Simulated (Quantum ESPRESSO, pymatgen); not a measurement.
# How much do settings move the PBE cell of CdO (Monteponite)?, part 2 of 2

The experiment: a structure determination of CdO (Monteponite) (doi:10.1007/s002690050229, 1999; from the Crystallography Open Database) gives coordinates of symmetry Fm-3m and, in the standard setting, a = 4.6963 Å, at room temperature. Of 1 other database entry left by a screen for date, conditions and known doubts (one for each paper, copies merged, outliers from papers on other subjects dropped), 1 agrees within 0.3 % on the edges; its volume differs by -0.1 %. The calculations give a static lattice, without the thermal and zero-point expansion that the measured cell holds, so a cell somewhat smaller than measured can be the better one. The base settings aren't converged: a higher cutoff moves the PBE volume by -0.4 %. Before PBE is judged against this, how far do numerical settings move its result?

Plane-wave DFT relaxations.

So far. Step 4 (PBE, cutoff 735 eV): PBE, cutoff 735 eV: volume error +4.4 %, against +4.9 % for PBE; the edges move by 0.14 % at most. Step 5 (PBE, k-mesh 8×8×8): PBE, k-mesh 8×8×8: volume error +4.9 %, against +4.9 % for PBE; the edges move by 0.00 % at most.

## (6) PBE, k-mesh 13×13×13

Level of this step: DFT, PBE, plane waves, GBRV 1.5 ultrasoft potentials, scalar-relativistic, no spin, cell and ions relaxed at zero pressure, no thermal or zero-point expansion (Quantum ESPRESSO).

This run takes the base input with another k-mesh, to see whether the cell has converged in Brillouin-zone sampling.

pw.in reads:

```
&control
  calculation = 'vc-relax'
  pseudo_dir = './'
  outdir = './tmp'
  disk_io = 'none'
  tstress = .true.
  tprnfor = .true.
  forc_conv_thr = 3.89e-04
  etot_conv_thr = 1.0e-4
  nstep = 60
/
&system
  ibrav = 0
  nat = 2
  ntyp = 2
  ecutwfc = 40
  ecutrho = 240
  occupations = 'smearing'
  smearing = 'fd'
  degauss = 0.00367
/
&electrons
  conv_thr = 1.0e-08
  mixing_beta = 0.4
  electron_maxstep = 120
/
&ions
/
&cell
  press_conv_thr = 0.15
/
ATOMIC_SPECIES
  Cd 112.414 cd_pbe_v1.uspp.F.UPF
  O 15.999 o_pbe_v1.2.uspp.F.UPF
CELL_PARAMETERS angstrom
  0.00000000 2.34815000 2.34815000
  2.34815000 0.00000000 2.34815000
  2.34815000 2.34815000 0.00000000
ATOMIC_POSITIONS crystal
  Cd 0.00000000 0.00000000 0.00000000
  O 0.50000000 0.50000000 0.50000000
K_POINTS automatic
  13 13 13 0 0 0
```

Launch:

```bash
> OMP_NUM_THREADS=1 mpirun -n 4 pw.x -nk 4 -in pw.in > pw.x.log
```

Log:

```text
[banner, memory and clock lines left out]
Program PWSCF v.7.5 starts

          URL

     Message from routine setup:
     using ibrav=0 with symmetry is DISCOURAGED, use correct ibrav instead

     G-vector sticks info

     bravais-lattice index     =            0
     lattice parameter (alat)  =       6.2754  a.u.
     unit-cell volume          =     174.7447 (a.u.)^3
     number of atoms/cell      =            2
[...]
Computing stress (Cartesian axis) and pressure

     negative rho (up, down):  2.332E-02 0.000E+00
          total   stress  (Ry/bohr**3)                   (kbar)     P=        3.31
[...]
0.00000000   0.00002253  -0.00000000            0.00        3.31       -0.00
  -0.00000000  -0.00000000   0.00002253           -0.00       -0.00        3.31

     Message from routine punch:
     Nothing written, as per user request (disk_io='none')

     [... timings left out ...]
[key lines of the parts left out:]
!    total energy              =    -147.02452817 Ry
the Fermi energy is     9.5997 ev
convergence has been achieved in  10 iterations
```

It took 11 s on 4 MPI ranks of Arm Neoverse V2, shared host; peak memory 0.3 GiB.

Conventional cell: a = 4.7710 Å (+1.59 %); volume 13.575 Å³ an atom.

The last calculation, on a fresh basis, leaves +0.33 GPa. That residue limits the comparison, and a cutoff test may show a larger error.

PBE, k-mesh 13×13×13: volume error +4.9 %, against +4.9 % for PBE; the edges move by 0.00 % at most.

## (7) PBE (QE, PseudoDojo)

Quantum ESPRESSO runs PBE again with another set of potentials, PseudoDojo 0.4.1 norm-conserving, and a cutoff of 1143 eV that wasn't tested.

Edit pw.in of step 6 so:

```diff
@@ -15,4 +15,4 @@
   ntyp = 2
-  ecutwfc = 40
-  ecutrho = 240
+  ecutwfc = 84
+  ecutrho = 336
   occupations = 'smearing'
@@ -32,4 +32,4 @@
 ATOMIC_SPECIES
-  Cd 112.414 cd_pbe_v1.uspp.F.UPF
-  O 15.999 o_pbe_v1.2.uspp.F.UPF
+  Cd 112.414 Cd.upf
+  O 15.999 O.upf
 CELL_PARAMETERS angstrom
@@ -42,2 +42,2 @@
 K_POINTS automatic
-  13 13 13 0 0 0
+  10 10 10 0 0 0
```

Log:

```text
[banner, memory and clock lines left out]
Program PWSCF v.7.5 starts

          URL

     Message from routine setup:
     using ibrav=0 with symmetry is DISCOURAGED, use correct ibrav instead

     G-vector sticks info

     bravais-lattice index     =            0
     lattice parameter (alat)  =       6.2754  a.u.
     unit-cell volume          =     174.7447 (a.u.)^3
     number of atoms/cell      =            2
[...]
Total force =     0.000000     Total SCF correction =     0.000000

     Computing stress (Cartesian axis) and pressure

          total   stress  (Ry/bohr**3)                   (kbar)     P=        4.67
[...]
-0.00000000   0.00003177   0.00000000           -0.00        4.67        0.00
  -0.00000000  -0.00000000   0.00003177           -0.00       -0.00        4.67

     Message from routine punch:
     Nothing written, as per user request (disk_io='none')

     [... timings left out ...]
[key lines of the parts left out:]
!    total energy              =    -383.72472996 Ry
the Fermi energy is    12.7844 ev
convergence has been achieved in  11 iterations
```

It took 23 s on 4 MPI ranks; peak memory 0.29 GiB; 91 s of CPU time.

Conventional cell: a = 4.7139 Å (+0.38 %); volume 13.094 Å³ an atom.

The last calculation, on a fresh basis, leaves +0.47 GPa. That residue limits the comparison, and a cutoff test may show a larger error.

PBE (QE, PseudoDojo): volume error +1.1 %, against +4.9 % for PBE; the edges move by 1.20 % at most; the base run's own cutoff isn't converged, which accounts for part at most of it.

## (8) PBE, one more line

The next run changes the settings shown in the input.

Edit pw.in of step 7 so:

```diff
@@ -9,3 +9,3 @@
   etot_conv_thr = 1.0e-4
-  nstep = 60
+  nstep = 30
 /
@@ -15,4 +15,4 @@
   ntyp = 2
-  ecutwfc = 84
-  ecutrho = 336
+  ecutwfc = 40
+  ecutrho = 240
   occupations = 'smearing'
@@ -20,2 +20,3 @@
   degauss = 0.00367
+  encut = 520
 /
@@ -32,4 +33,4 @@
 ATOMIC_SPECIES
-  Cd 112.414 Cd.upf
-  O 15.999 O.upf
+  Cd 112.414 cd_pbe_v1.uspp.F.UPF
+  O 15.999 o_pbe_v1.2.uspp.F.UPF
 CELL_PARAMETERS angstrom
```

Log:

```text
[banner, memory and clock lines left out]
Program PWSCF v.7.5 starts

          URL

 %%%%%%%%%%%%%%%%%%%%%%%%%%%%%%%%%%%%%%%%%%%%%%%%%%%%%%%%%%%%%%%%%%%%%%%%%%%%%%
     Error in routine  read_namelists (1):
      bad line in namelist &system: "  encut = 520" (error could be in the previous line)
 %%%%%%%%%%%%%%%%%%%%%%%%%%%%%%%%%%%%%%%%%%%%%%%%%%%%%%%%%%%%%%%%%%%%%%%%%%%%%%

     stopping ...
MPI_ABORT was invoked on rank 0 in communicator MPI_COMM_WORLD
  Errorcode: 1

NOTE: invoking MPI_ABORT causes Open MPI to kill all MPI processes.
You may or may not see output from other processes, depending on
exactly when Open MPI kills them.

"abort". This may have caused other processes in the application to be
terminated by signals sent by prterun (as reported here).
```

Wall time 0.72 s (4 MPI ranks); peak memory 0.07 GiB.

The run ended with an error.

The program's message: “Error in routine  read_namelists (1): bad line in namelist &system: "  encut = 520" (error could be in the previous line)”

The fault put into the input: keyword of another program.

The parser knows no such key and stops before any work. The cure is to delete the line or use this program's own name for the setting.

## (9) All runs together

```tsv
run	Δa (%)	ΔV (%)	wall time
PBE	+1.59	+4.9	7.3 s
PBE, k-mesh 5×5×5	+1.63	+5.0	3.9 s
PBE, cutoff 735 eV	+1.45	+4.4	13 s
PBE, k-mesh 8×8×8	+1.59	+4.9	5.8 s
PBE, k-mesh 13×13×13	+1.59	+4.9	11 s
PBE (QE, PseudoDojo)	+0.38	+1.1	23 s
```

Quantum ESPRESSO times are on 4 MPI ranks of Arm Neoverse V2, shared host.

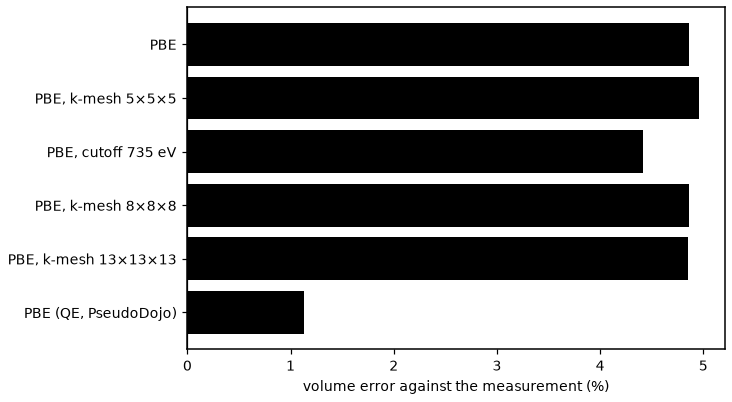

Volume error of each run; bars to the left are cells smaller than measured.

## (10) Summary of results

```
measured volume                  : 12.947 Å³ an atom
PBE, base settings               : 13.576 Å³ an atom (+4.9 %)
range over the runs of the table : +1.1 to +5.0 %
```

What this shows: Among the runs of the table, settings and potentials move the PBE volume by 3.7 points at most (PBE (QE, PseudoDojo)) and single edges by 1.22 %, against a volume error of +4.9 % in the base run. A denser mesh and a higher cutoff move no edge by more than 0.15 %, so the base run isn't converged beyond that, and a plateau wasn't shown. With other potentials the volume differs by -3.7 points (PBE (QE, PseudoDojo)); against the run at the higher cutoff the differences are -3.3 points. For PBE (QE, PseudoDojo), the base run's own cutoff isn't converged, which accounts for part at most of it. Thermal and zero-point motion add to the measured volume, from a few tenths of a percent in stiff or open networks to a few percent in soft salts, soft metals and crystals of the lightest elements. A static lattice lacks it, so the fair target lies below the measured volume, by an amount that wasn't calculated. The series held 9 more runs that this account leaves out, of which 1 used unsound settings on purpose. Their results may lie outside the ranges given here.

[Logs are printed without paths, hosts, clocks, repeated set-up lines and the standing remarks that a program may print on its own settings, such as how far it seeks lower states.]

[Hosts, paths, dates, database ids (printed as entryN), source tags and the programs' standing remarks are cut or masked in the printed files.]

[Quantum ESPRESSO's closing line is left out.]
